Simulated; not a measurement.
Single-point calculation, with input and output: GaPt3

The run: single-point calculation of GaPt3 (Fmmm, 8 atoms in the cell). Method and program: DFT LDA, scalar-relativistic, plane waves, PAW, no spin polarisation.

The structure derives from a Materials Project entry. Figures and captions count atoms from 1; the log counts them from 0 in places.

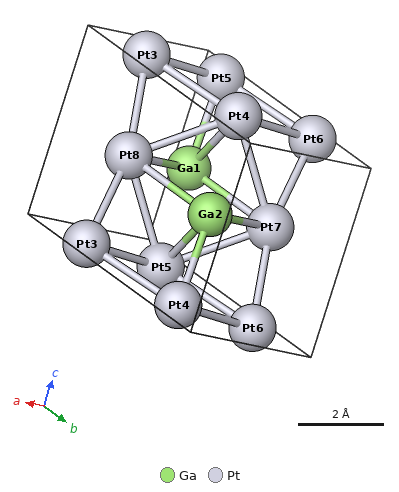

**Figure 1.** The structure (ball-and-stick view of the cell of the calculation, seen at an oblique angle; atoms are numbered from 1 in the order of the input). An atom can appear more than once, as a periodic image.

## Results in brief

- outcome: converged
- space group (tolerance 0.01 Å): Fmmm (69)
- electrons treated: 134
- free energy: −80887.4983 eV
- Fermi energy: 20.286 eV
- gap on the k-point mesh: none (metallic)
- pressure: −8.88 GPa
- largest force (length of the vector): 0.004 eV/Å
- hardware: 2 threads of Arm Neoverse N1, 98 GiB of memory available, shared host
- wall time: 99 s (CPU time 3.3 min)
- peak memory: 0.84 GiB

## Remarks

Spin–orbit coupling is left out, which matters for Pt. The cell is under a tension of 8.9 GPa at this level, so it is not at its equilibrium volume.

## Input file
```yaml
crystal:
  lattice:
    - [3.8878229119, 3.8919374937, 0.0]
    - [3.8878229119, -3.8919374937, 0.0]
    - [-3.8878229119, 0.0, -3.9669868531]
  atoms:
    - { symbol: Ga, position: [0.24976473, 0.24976473, 0.49952946] }
    - { symbol: Ga, position: [0.75023527, 0.75023527, 0.50047054] }
    - { symbol: Pt, position: [0.7931422, 0.2068578, 0.0] }
    - { symbol: Pt, position: [0.7066586, 0.7066586, 0.0] }
    - { symbol: Pt, position: [0.2933414, 0.2933414, 0.0] }
    - { symbol: Pt, position: [0.2068578, 0.7931422, 0.0] }
    - { symbol: Pt, position: [0.25, 0.75, 0.5] }
    - { symbol: Pt, position: [0.75, 0.25, 0.5] }
basis:
  ecutwfc: 420
  fft_grid_basis: typed
kpoints:
  mp_grid: { grid: [8, 8, 8] }
hamiltonian:
  xc: lda
  pseudopotentials: { kind: paw }
scf:
  occupations: { method: gaussian, width: 0.05 }
output:
  forces: true
  stress: true
  eigenvalues: true
  bader: true
  write_density: true
  volumetric_format: npy
```

Run as:
```bash
dft run input.yaml --threads 2 --pin off --max-ram 4096MiB --backend cpu --events-out ev --progress --plain --runs-dir out
```

## What the program printed
```
Engine: dft, aarch64-unknown-linux-gnu
Pseudopotentials: kind: paw
Pseudopotential: Ga, paw, valence charge 13, recommended cutoff 420 eV (normal), Ga.paw
Pseudopotential: Pt, paw, valence charge 18, recommended cutoff 420 eV (normal), Pt.paw
Functional definition: SPW92
  exchange = slater_x
  correlation = pw_c
Crystal: 8 atoms, lattice volume = 120.050 Å³
Basis set: ecut = 420 eV, 2341 PW (Γ)
Bands: 81, of which v1, the nominal top of the filled ones, is band 67 counted from 1 (66 counted from 0)
Symmetry: 8 space group operations
Space group: Fmmm (ITA 69), of the structure as read, at distance tolerance 4.9e-5 Å
k-points: 95 of 512
Non-local potential: Ga, projectors of the file, l = 0: 2, l = 1: 2, l = 2: 3, l = 3: 1
Non-local potential: Pt, projectors of the file, l = 0: 3, l = 1: 2, l = 2: 2, l = 3: 1
PAW form: soft (Blöchl's): semilocal exchange-correlation on the pseudo side does not see the compensation charge
PAW frozen core: Ga, regenerated for the run's functional, and the local potential with it (the file was generated under x = pbe(κ = 0.804, μ = 0.2195149727645171), c = pbe(β = 0.06672455060314922))
PAW frozen core: Pt, regenerated for the run's functional, and the local potential with it (the file was generated under x = pbe(κ = 0.804, μ = 0.2195149727645171), c = pbe(β = 0.06672455060314922))
PAW one-centre angular grid: Ga, 590 points (default); XC on 64 Gauss nodes
PAW one-centre angular grid: Pt, 590 points (default); XC on 64 Gauss nodes
Initial density: superposition of atomic densities (neutral atoms: chi_scale 0, normalization atom), corrected by the library's trained network
Initial wavefunctions: pseudopotential atomic-orbital guess
Functional: x = slater, c = lda
SCF iter   1: F=—  HF=-80887.530706 eV  |F-HF|=—  |Δ(HF+E_count)|=         —  Δρ=1.15e-2  dr2=1.39e-1  ethr=1.77e-3  ⟨swp⟩=5.5  Hψ=25682  notcnv=0  defer=340
preconditioner: auto → Kerker (q_TF=auto, 2.779 Å⁻¹)  [metal: Δε(μ)=0.035 eV  Ē_g=11.436 eV  σ=0.050 eV  W_gap=0.37  n_scr=50 (ndim 8)  ℏωp=31.4 eV  f_vac=0.000  D(μ)=3.58/eV (n_scr^D=26)]
SCF iter   2: F=—  HF=-80887.508268 eV  |F-HF|=—  |Δ(HF+E_count)|=   2.24e-2  Δρ=5.85e-3  dr2=4.10e-2  ethr=1.04e-4  ⟨swp⟩=1.5  Hψ=9196  notcnv=0  defer=479
SCF iter   3: F=—  HF=-80887.499234 eV  |F-HF|=—  |Δ(HF+E_count)|=   9.03e-3  Δρ=1.17e-3  dr2=1.27e-3  ethr=3.06e-5  ⟨swp⟩=2.0  Hψ=10701  notcnv=0  defer=479
SCF iter   4: F=—  HF=-80887.498587 eV  |F-HF|=—  |Δ(HF+E_count)|=   6.47e-4  Δρ=5.69e-4  dr2=6.90e-4  ethr=9.51e-7  ⟨swp⟩=2.0  Hψ=8014  notcnv=0  defer=479
SCF iter   5: F=—  HF=-80887.498306 eV  |F-HF|=—  |Δ(HF+E_count)|=   2.81e-4  Δρ=2.03e-4  dr2=1.14e-4  ethr=5.15e-7  ⟨swp⟩=2.0  Hψ=9616  notcnv=0  defer=479
SCF iter   6: F=—  HF=-80887.498266 eV  |F-HF|=—  |Δ(HF+E_count)|=   4.02e-5  Δρ=3.73e-5  dr2=2.66e-6  ethr=8.49e-8  ⟨swp⟩=2.0  Hψ=10895  notcnv=0  defer=479
SCF iter   7: F=—  HF=-80887.498265 eV  |F-HF|=—  |Δ(HF+E_count)|=   1.21e-6  Δρ=6.14e-6  dr2=6.56e-8  ethr=7.46e-11  ⟨swp⟩=7.2  Hψ=39104  notcnv=0
SCF iter   8: F=-80887.498265 eV  HF=-80887.498265 eV  |F-HF|=3.55e-9  |Δ(HF+E_count)|=   1.93e-8  Δρ=1.99e-6  dr2=6.18e-9  ethr=4.90e-11  ⟨swp⟩=2.0  Hψ=23747  notcnv=0
SCF 1 converged in 8 iterations: F = -80887.498265 eV  dr2 = 6.18e-9
  greatest PAW one-centre occupation: 1.000 electrons in one spin orbital (limit 2), on the Pt atom at site 5 (counted from 0), in its partial waves of l = 0
SCF converged after 8 iterations
Free energy (F): -80887.498265 eV
Harris-Foulkes:  -80887.498265 eV  (|F-HF|=3.55e-9)
Internal energy: -80887.493562 eV  (E = F + TS)
E sigma→0 (E₀):  -80887.495913 eV
Entropy (-TS):   -0.004703 eV (-0.588 meV/atom)
Fermi energy:    20.286125 eV
--- Per-component energies (eV) ---
  E_band       = -887.517634
  E_kinetic    = 4066.733997
  E_local      = -12267.372276  (includes V_loc(G=0)·N_el)
  E_nonlocal   = 2097.223082
  E_hartree    = 4878.799349
  E_xc         = -1702.166673
  E_vxc        = -1936.735819  (∫ρ·V_xc dr)
  E_paw        = -58896.188358  (= ΣΔE_a)
  E_vpaw       = -2604.968234  (= ΣTr[D̂ρ^β])
  E_aug_tail   = 0.000775  (compensation charges beyond the density's cutoff)
  E_ewald      = -19070.763634
  E_core_change = 6.240177  (= ΣΔE_core)
  E_smearing   = -0.004703  (= −TS)
  E_closure    = 0.000000  (closes the sum)
  Σ components = -80887.498265   (vs F -80887.498265, Δ=0.00e0)
--- Forces (eV/Å), atoms counted from 1 ---
  atom   1  Ga     0.00000000     0.00000000    -0.00254438
  atom   2  Ga     0.00000000     0.00000000     0.00254438
  atom   3  Pt     0.00000000     0.00122938     0.00000000
  atom   4  Pt     0.00404034     0.00000000     0.00000000
  atom   5  Pt    -0.00404034     0.00000000     0.00000000
  atom   6  Pt     0.00000000    -0.00122938     0.00000000
  atom   7  Pt     0.00000000     0.00000000     0.00000000
  atom   8  Pt     0.00000000     0.00000000    -0.00000000
  max |Σ_I F_I| component: 0.00e0 eV/Å
--- Stress (GPa, compression-positive) ---
       -8.771037       0.000000       0.000000
        0.000000      -8.824110       0.000000
        0.000000       0.000000      -9.044421
  P = ⅓ Tr σ = -8.8799 GPa (-88.799 kbar)
--- Band table (eV; the first three rows and the last of 95) ---
  k-point 0: bands = ["-78.1205", "-78.1065", "-78.1063", "-78.0970", "-78.0673", "-78.0639", "-32.4583", "-32.4041", "-32.3655", "-32.3645", "-32.3628", "-32.3621", "-32.3379", "-32.2583", "-32.1742", "-32.1741", "-32.1093", "-32.1059", "-32.1054", "-32.0991", "-32.0952", "-32.0873", "-32.0744", "-32.0738", "5.5087", "5.5155", "5.5162", "5.5164", "5.5195", "5.5339", "5.5394", "5.5396", "5.5860", "5.6009", "9.3329", "11.8838", "13.4057", "14.2311", "14.2659", "14.2669", "14.8541", "14.8560", "14.8969", "15.0596", "15.3742", "16.3842", "16.3938", "16.8250", "17.7870", "17.9286", "17.9307", "17.9400", "17.9482", "17.9492", "18.0577", "18.1195", "18.2870", "18.2971", "18.4008", "18.7054", "19.0199", "19.4084", "19.5596", "19.5618", "19.9546", "20.0589", "20.5183", "20.8743", "20.8810", "21.6871", "21.7046", "21.7263", "22.3295", "24.4067", "24.6133", "24.8413", "24.8462", "27.2021", "27.7762", "29.8744", "29.8841"]
  k-point 1: bands = ["-78.1200", "-78.1065", "-78.1063", "-78.0970", "-78.0673", "-78.0644", "-32.4466", "-32.3944", "-32.3656", "-32.3648", "-32.3485", "-32.3477", "-32.3380", "-32.2586", "-32.1764", "-32.1763", "-32.1139", "-32.1134", "-32.1126", "-32.1093", "-32.0991", "-32.0926", "-32.0785", "-32.0779", "5.5104", "5.5199", "5.5226", "5.5227", "5.5258", "5.5342", "5.5424", "5.5426", "5.5826", "5.6016", "9.5182", "11.9519", "13.5065", "14.2623", "14.2631", "14.3408", "14.8178", "14.9266", "14.9278", "15.2366", "15.3974", "16.3541", "16.3620", "16.9286", "17.0734", "17.3864", "17.3865", "17.7612", "17.7626", "17.8153", "17.8165", "17.9597", "18.4082", "18.4664", "18.4722", "19.0475", "19.1339", "19.1940", "19.8359", "19.8753", "19.9511", "19.9552", "19.9786", "20.5582", "20.5617", "21.3430", "22.2724", "22.2929", "22.7491", "24.6877", "25.0861", "25.0911", "25.3924", "27.6317", "27.7336", "29.7856", "29.7981"]
  k-point 2: bands = ["-78.1188", "-78.1065", "-78.1063", "-78.0970", "-78.0674", "-78.0656", "-32.4142", "-32.3671", "-32.3538", "-32.3530", "-32.3381", "-32.3225", "-32.3217", "-32.2592", "-32.1830", "-32.1830", "-32.1435", "-32.1343", "-32.1340", "-32.1318", "-32.1093", "-32.0916", "-32.0893", "-32.0888", "5.5147", "5.5306", "5.5349", "5.5381", "5.5382", "5.5414", "5.5497", "5.5498", "5.5744", "5.6029", "10.0599", "12.1540", "13.6502", "14.2460", "14.2462", "14.6202", "14.6608", "15.0777", "15.0784", "15.4696", "15.6899", "16.0858", "16.2434", "16.2471", "17.0838", "17.0873", "17.1614", "17.1979", "17.2309", "17.2322", "17.4823", "17.7724", "18.3595", "18.4234", "18.4265", "18.5941", "18.8797", "18.9732", "19.3261", "19.5649", "19.5692", "19.6928", "19.7345", "20.9316", "21.1725", "21.1731", "23.2223", "23.2411", "23.8500", "24.7430", "25.9226", "25.9266", "27.1003", "27.6224", "28.7274", "29.2711", "29.2884"]
  k-point 94: bands = ["-78.1088", "-78.1071", "-78.1069", "-78.1064", "-78.0674", "-78.0651", "-32.3681", "-32.3511", "-32.3481", "-32.3092", "-32.2806", "-32.2804", "-32.2588", "-32.2363", "-32.2261", "-32.2194", "-32.1886", "-32.1844", "-32.1758", "-32.1673", "-32.1282", "-32.1049", "-32.1049", "-32.0921", "5.5254", "5.5459", "5.5463", "5.5590", "5.5603", "5.5610", "5.5621", "5.5636", "5.5700", "5.6028", "11.6907", "12.5690", "12.7848", "13.8672", "13.9719", "14.4745", "14.9298", "15.1801", "15.2017", "15.4045", "15.8365", "16.0199", "16.0691", "16.1141", "16.4382", "16.4415", "17.0550", "17.2283", "17.2294", "17.2990", "17.3790", "17.5595", "17.6723", "17.7835", "18.0190", "18.2734", "18.2843", "18.6078", "18.7858", "19.4185", "19.4338", "19.6107", "19.6682", "20.7656", "21.6300", "21.7468", "23.5664", "25.2966", "26.1948", "26.4138", "26.5561", "27.2748", "27.8590", "28.1946", "28.3981", "29.1133", "29.3335"]
--- Bader charges: 8 sites ---
  site symbol  charge [e]  shift [e]
     0     Ga      0.9107     0.0004
     1     Ga      0.9107     0.0004
     2     Pt     -0.2969     0.0001
     3     Pt     -0.2970     0.0001
     4     Pt     -0.2970     0.0001
     5     Pt     -0.2969     0.0001
     6     Pt     -0.3168     0.0003
     7     Pt     -0.3168     0.0003
  estimated error of the sums over rays = 5.2e-4 e
```
